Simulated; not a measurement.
# Single-point calculation of Ge

- system: Ge (Fd-3m, 4 atoms in the cell)
- method: DFT r2SCAN, scalar-relativistic, plane waves, PAW, no spin polarisation

The structure derives from a Materials Project entry. It belongs to a series of runs on one base structure; here: band edges sought over the zone. Figures and captions count atoms from 1; the log counts them from 0 in places.

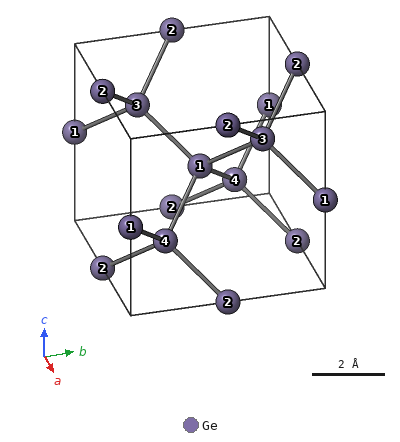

*The structure (ball-and-stick view of the cell 2 times as large as that of the calculation, set on its symmetry axes, seen at an oblique angle; atoms are numbered from 1 in the order of the input). An atom can appear more than once, as a periodic image.*

Near neighbours in the periodic cell (some may lie outside the picture): Ge has 4 Ge at 2.46 Å.

The input
```yaml
crystal:
  lattice:
    - [2.8374271074, 2.8374271074, 0.0]
    - [-2.8374271074, 2.8374271074, 0.0]
    - [0.0, 0.0, 5.6748542148]
  atoms:
    - { symbol: Ge, position: [0.0, 0.0, 0.5] }
    - { symbol: Ge, position: [0.5, 0.5, 0.0] }
    - { symbol: Ge, position: [0.5, 0.0, 0.75] }
    - { symbol: Ge, position: [0.0, 0.5, 0.25] }
basis:
  ecutwfc: 500
kpoints:
  mp_grid: { grid: [10, 10, 8] }
  band_path: { path: [VBM, CBM], npoints: 2 }
hamiltonian:
  xc: r2scan
scf:
  occupations: { method: gaussian, width: 0.1 }
output:
  forces: true
  stress: true
  eigenvalues: true
checkpoint:
  read: start.run
  write: ck
  compress: false
  write_wavefunctions: false
  write_every: 100000
```

Machine: 1 thread of Intel Xeon @ 2.50GHz (Skylake/Cascade Lake), 189 GiB of memory available, shared host.

Run as:
```bash
dft run input.yaml --threads 1 --pin off --max-ram 2560MiB --backend cpu --events-out ev --progress --plain --runs-dir out
```

What the program printed
```
Engine: dft, x86_64-unknown-linux-gnu
Pseudopotentials: kind: paw
Pseudopotential: Ge, paw, valence charge 14, recommended cutoff 500 eV (meta_gga), Ge.paw
Functional definition: r2SCAN
  parameter k0 = 0.174
  parameter k1 = 0.065
  parameter a1 = 4.9479
  exchange = r2scan_x(k0 = k0, k1 = k1, a1 = a1)
  correlation = r2scan_c
Crystal: 4 atoms, lattice volume = 91.376 Å³
Basis set: ecut = 500 eV, 2373 PW (Γ), exchange–correlation on 120×120×180 points (64 copies of the dense FFT grid, shifted against one another)
Bands: 34, of which v1, the nominal top of the filled ones, is band 28 counted from 1 (27 counted from 0)
Symmetry: 32 space group operations
Space group: Fd-3m (ITA 227), of the structure as read, at distance tolerance 4.5e-5 Å
k-points: 105 of 800
Non-local potential: Ge, projectors of the file, l = 0: 2, l = 1: 2, l = 2: 3, l = 3: 1
PAW form: soft (Blöchl's): semilocal exchange-correlation on the pseudo side does not see the compensation charge
PAW frozen core: Ge, regenerated for the run's functional (the file was generated under x = pbe(κ = 0.804, μ = 0.2195149727645171), c = pbe(β = 0.06672455060314922))
PAW one-centre angular grid: Ge, 590 points (default); XC on 160 Gauss nodes
Initial density: read from a saved state, or passed on in memory by an earlier SCF of this step, an earlier step, the calling program or the single point that the run made first
Initial wavefunctions: pseudopotential atomic-orbital guess
Functional: x = r2scan, c = r2scan; τ floored in thin density (d = 2e-4 eV/Å³)
iter 1 solved again at ethr=2.01e-7 eV; its pass at ethr=3.10e-3 eV (dr2=1.12e-4 eV) is discarded
SCF iter   1: F=—  HF=-17211.626862 eV  |F-HF|=—  |Δ(HF+E_count)|=         —  Δρ=1.88e-6  dr2=1.11e-9  dr2_τ=3.65e-11  ethr=2.01e-7  ⟨swp⟩=2.1  Hψ=20893  notcnv=0
eigensolver tolerance schedule: the retry pair's looser diagonalisation over-reported the residual by 101000.86 of it (diagonalisation noise at an unbounded share of the residual, at the tolerance the schedule requests for it); recorded, not acted on — ethr = c·dr2/N_el stays at c = 1.0e-1
preconditioner: auto → Resta (q_TF=auto, 2.514 Å⁻¹)  ε∞=2.5  [insulator: Δε(μ)=0.355 eV  Ē_g=23.405 eV  σ=0.100 eV  W_gap=0.99  n_scr=28 (ndim 8)  ℏωp=29.1 eV  f_vac=0.075  D(μ)=0.00/eV (n_scr^D=0)  ε∞_Penn≈2.5]
SCF iter   2: F=—  HF=-17211.626862 eV  |F-HF|=—  |Δ(HF+E_count)|=   1.54e-7  Δρ=9.17e-7  dr2=3.23e-10  dr2_τ=2.08e-11  ethr=1.99e-12  ⟨swp⟩=5.7  Hψ=15107  notcnv=0
SCF iter   3: F=-17211.626862 eV  HF=-17211.626862 eV  |F-HF|=1.89e-10  |Δ(HF+E_count)|=  4.91e-10  Δρ=4.01e-7  dr2=5.79e-11  dr2_τ=2.57e-12  ethr=1.00e-12  ⟨swp⟩=1.0  Hψ=9681  notcnv=0
SCF 1 converged in 3 iterations: F = -17211.626862 eV  dr2 = 5.79e-11
  greatest PAW one-centre occupation: 0.998 electrons in one spin orbital (limit 2), on the Ge atom at site 3 (counted from 0), in its partial waves of l = 2
NSCF: frozen V_eff on 40 k-points
NSCF: frozen V_eff on 40 k-points
NSCF: frozen V_eff on 40 k-points
NSCF: frozen V_eff on 40 k-points
NSCF: frozen V_eff on 8 k-points
NSCF: frozen V_eff on 20 k-points
NSCF: frozen V_eff on 25 k-points
NSCF: frozen V_eff on 5 k-points
NSCF: frozen V_eff on 5 k-points
NSCF: frozen V_eff on 5 k-points
NSCF: frozen V_eff on 5 k-points
NSCF: frozen V_eff on 5 k-points
NSCF: frozen V_eff on 3 k-points
SCF converged after 3 iterations
Free energy (F): -17211.626862 eV
Harris-Foulkes:  -17211.626862 eV  (|F-HF|=1.89e-10)
Internal energy: -17211.626850 eV  (E = F + TS)
E sigma→0 (E₀):  -17211.626856 eV
Entropy (-TS):   -0.000011 eV (-0.003 meV/atom)
Fermi energy:    8.449034 eV
--- Per-component energies (eV) ---
  E_band       = -641.227036
  E_kinetic    = 443.907134
  E_local      = -9914.001231  (includes V_loc(G=0)·N_el)
  E_nonlocal   = 1679.874839
  E_hartree    = 4353.859210
  E_xc         = -276.374901
  E_vxc        = -271.589856  (∫ρ·V_xc dr)
  E_paw        = -8136.411445  (= ΣΔE_a)
  E_vpaw       = -1302.394784  (= ΣTr[D̂ρ^β])
  E_aug_tail   = 0.000074  (compensation charges beyond the density's cutoff)
  E_vtau       = 15.259307  (kinetic-family band-sum trace: ∫τ·v_τ [+ j·A + Jᵃ·Aᵃ] dr)
  E_ewald      = -5358.137466
  E_core_change = -4.343063  (= ΣΔE_core)
  E_smearing   = -0.000011  (= −TS)
  E_closure    = 0.000000  (closes the sum)
  Σ components = -17211.626862   (vs F -17211.626862, Δ=0.00e0)
--- Forces (eV/Å), atoms counted from 1 ---
  atom   1  Ge    -0.00000000    -0.00000000     0.00000000
  atom   2  Ge    -0.00000000    -0.00000000    -0.00000000
  atom   3  Ge    -0.00000000    -0.00000000     0.00000000
  atom   4  Ge    -0.00000000    -0.00000000    -0.00000000
  max |Σ_I F_I| component: 1.04e-17 eV/Å
--- Stress (GPa, compression-positive) ---
        0.022856       0.000000       0.000000
        0.000000       0.022856       0.000000
        0.000000       0.000000      -0.011430
  P = ⅓ Tr σ = 0.0114 GPa (0.114 kbar)
--- Band table (eV; the first three rows and the last of 105) ---
  k-point 0: bands = ["-17.1802", "-17.1802", "-17.1458", "-17.1458", "-17.1455", "-17.1070", "-17.1067", "-17.0923", "-17.0923", "-16.9870", "-16.9870", "-16.9290", "-16.9290", "-16.8917", "-16.8917", "-16.8915", "-16.8737", "-16.8734", "-16.8348", "-16.8348", "-4.9706", "-0.9167", "-0.9167", "5.0674", "5.0674", "8.2581", "8.2581", "8.2583", "8.6135", "9.2524", "9.2524", "10.9807", "10.9807", "10.9809"]
  k-point 1: bands = ["-17.1791", "-17.1791", "-17.1486", "-17.1473", "-17.1473", "-17.1140", "-17.1043", "-17.0998", "-17.0670", "-17.0099", "-16.9644", "-16.9545", "-16.9061", "-16.9037", "-16.8893", "-16.8893", "-16.8755", "-16.8666", "-16.8368", "-16.8368", "-4.9042", "-1.8266", "0.0809", "5.1369", "5.1369", "7.1560", "7.9627", "7.9627", "9.0753", "9.5973", "9.6879", "10.7931", "11.3621", "11.3621"]
  k-point 2: bands = ["-17.1758", "-17.1758", "-17.1532", "-17.1515", "-17.1515", "-17.1315", "-17.0973", "-17.0827", "-17.0392", "-17.0320", "-16.9815", "-16.9428", "-16.9258", "-16.8867", "-16.8827", "-16.8827", "-16.8818", "-16.8596", "-16.8426", "-16.8426", "-4.7054", "-2.6365", "1.1520", "5.3439", "5.3439", "5.9030", "7.3554", "7.3554", "9.0628", "10.1010", "10.3651", "10.7839", "12.2248", "12.2248"]
  k-point 104: bands = ["-17.1944", "-17.1944", "-17.1944", "-17.1944", "-17.0485", "-17.0485", "-17.0485", "-17.0485", "-16.9958", "-16.9958", "-16.9958", "-16.9958", "-16.9630", "-16.9630", "-16.9630", "-16.9630", "-16.8217", "-16.8217", "-16.8217", "-16.8217", "-0.8172", "-0.8172", "-0.8172", "-0.8172", "4.2490", "4.2490", "4.2490", "4.2490", "12.9221", "12.9221", "12.9221", "12.9221", "13.3163", "13.3163"]
```

Results in brief

| quantity | value |
| --- | --- |
| outcome | converged |
| space group (tolerance 0.01 Å) | Fd-3m (227) |
| electrons treated | 56 |
| free energy | −17211.6269 eV |
| Fermi energy | 8.449 eV |
| gap on the k-point mesh | 0.36 eV |
| gap on the band path | 0.36 eV |
| pressure | 0.01 GPa |
| largest force (length of the vector) | under 0.001 eV/Å |
| wall time | 1.8 min |
| peak memory | 0.72 GiB |
